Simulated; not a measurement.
## Single-point calculation, with input and output: SiH4

System: SiH4.
Method: RKS PBE-D4/def2-TZVPP.

The geometry comes from this level: PBE0-D4/def2-TZVP.

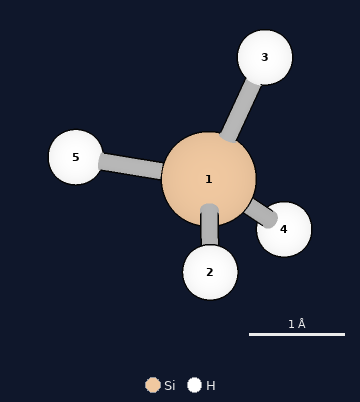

The structure as given in the input (ball-and-stick view, seen at a tilt; atoms are numbered from 1 in the order of the input).

## Key numbers

- outcome: converged
- total energy: −7938.1953 eV
- mean-field energy: −7938.1529 eV
- dispersion energy: −0.0423 eV
- SCF solution under orbital rotations: stable
- hardware: 4 threads of Arm Neoverse V1, 23 GiB of memory available, shared host
- peak memory: 0.54 GiB

## Input file
```yaml
crystal:
  periodic: [false, false, false]
  atoms:
    - {symbol: Si, position_ang: [1.384874, -1.309630, 0.864536]}
    - {symbol: H, position_ang: [1.521682, 0.028884, 1.492262]}
    - {symbol: H, position_ang: [2.683239, -2.025977, 0.938563]}
    - {symbol: H, position_ang: [0.347261, -2.090172, 1.584599]}
    - {symbol: H, position_ang: [0.987320, -1.151261, -0.557182]}
basis:
  gaussian: {orbitals: def2-TZVPP}
hamiltonian: {xc: pbe, dispersion: d4}
```

Run as:
```bash
dft run in.yaml --threads 4 --pin off --events-out ev --progress --plain --max-ram 9574MiB
```

## The program's output
```
Functional definition: PBE
  name "PBE"
  cite "Perdew, Burke & Ernzerhof, Phys. Rev. Lett. 77, 3865 (1996) doi:10.1103/PhysRevLett.77.3865"
  parent pbe
  parameter kappa = 0.804
  parameter beta = 0.06672455060314922
  exchange = pbe_x(kappa = kappa, mu = beta*pi^2/3)
  correlation = pbe_c(beta = beta)
524 factors; their error is unknown
mean field evaluation 1: about -7937.3182 eV, gradient 1.4e1 eV
mean field evaluation 2: about -7937.9310 eV, gradient 7.9e0 eV
mean field evaluation 4: about -7938.1688 eV, gradient 1.3e-1 eV
mean field evaluation 8: about -7938.1529 eV, gradient 1.2e-1 eV
mean field -7938.15289545 eV, -291.7217382344 hartree, gradient 2.0e-5 eV, S^2 0.000000; 0 other end points of the search recorded, 0 dependent functions left out
reference -7938.15292975 eV, -291.7217394949 hartree; 9, 9 occupied and 89, 89 virtual orbitals, 524 factors
Total energy: -7938.19527065 eV, -291.7232954944 hartree
```

Time and hardware: the PBE-D4/def2-TZVPP run behind this (5 atoms in its input) took 0.3 s of wall time on 4 threads of Arm Neoverse V1. The machine was shared, and the program was a development build.
